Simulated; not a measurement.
System: Mn3As, space group Cmcm.

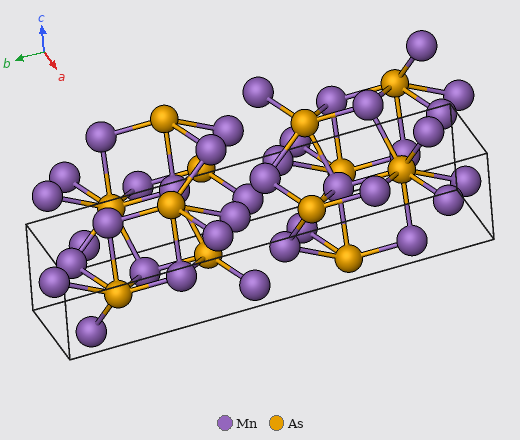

The structure (manganese purple, arsenic orange). 1×1×2 conventional cells are drawn. Some periodic images of atoms are drawn too.

```
Mn As
1.0
     1.82906   -8.51089    0.00000
     1.82906    8.51089    0.00000
     0.00000    0.00000    3.87657
Mn As
6 2
Direct
  0.55982 0.44018 0.75000
  0.44018 0.55982 0.25000
  0.94538 0.05462 0.75000
  0.05462 0.94538 0.25000
  0.18936 0.81064 0.75000
  0.81064 0.18936 0.25000
  0.33841 0.66159 0.75000
  0.66159 0.33841 0.25000
```

Method: PBEsol; plane-wave spin-polarised DFT, collinear, default PAW files, self-consistent single point. Settings: cutoff 420 eV, 10×10×10 k-mesh, Fermi-Dirac occupations, smearing width 0.15 eV, search for lower states off, initial order antiferro +-+-+-, supercell matrix ([1, 0, 0], [0, 1, 0], [0, 0, 1]), start orbitals atoms, PAW set soft 2, starting moments 3.5 -3.5 3.5 -3.5 3.5 -3.5 0 0 μB. Functional: PBEsol. The cell is a computed entry of a database, at its computed volume; whether it is the phase that this substance takes at low temperature was not checked, so the results belong to this structure alone. The program's own search for lower states was off in the run that this rests on.

Question: Predict the site moment.

Opposed moments of equal size cancel, so the cell has no net moment. Symmetry leaves 4 kinds of site among the 8 atoms, and equivalent atoms carry values of equal size. Of the site moment by atom, the largest in size is 3.36 μB, on Mn5.

Site moment by atom:

| atom | site moment (μB) |
| --- | --- |
| Mn1 | 2.45 |
| Mn2 | -2.45 |
| Mn3 | 2.49 |
| Mn4 | -2.49 |
| Mn5 | 3.36 |
| Mn6 | -3.36 |
| As7 | 0.00 |
| As8 | 0.00 |

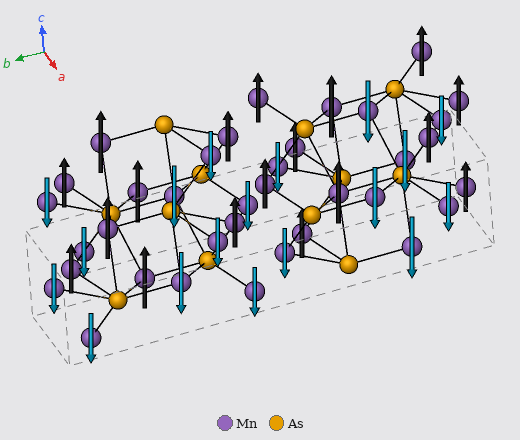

Site moment as arrows, the longest 3.36 μB. Up and down stand for the sign. Arrows give size and sign along the axis of quantisation, drawn up and down the page. The two directions have two colours. 1×1×2 conventional cells are drawn.

Measured cost: 5.3 min on 4 threads of Arm Neoverse V1, shared host (SCF, PBEsol, spin-polarised, Mn3As, 8 atoms, k-mesh 10×10×10, cutoff 420 eV).

[Logs and program files are shortened in this print: banners, set-up blocks, solver, clock and traceback lines can be left out without a mark of their own.]

[Logs are printed without paths, hosts, clocks, repeated set-up lines and the standing remarks that a program may print on its own settings, such as how far it seeks lower states.]

[Hosts, paths, dates, database ids (printed as entryN), source tags and the programs' standing remarks are cut or masked in the printed files.]

[Where a cell is said to come from a database of computed structures, the database is the Materials Project.]
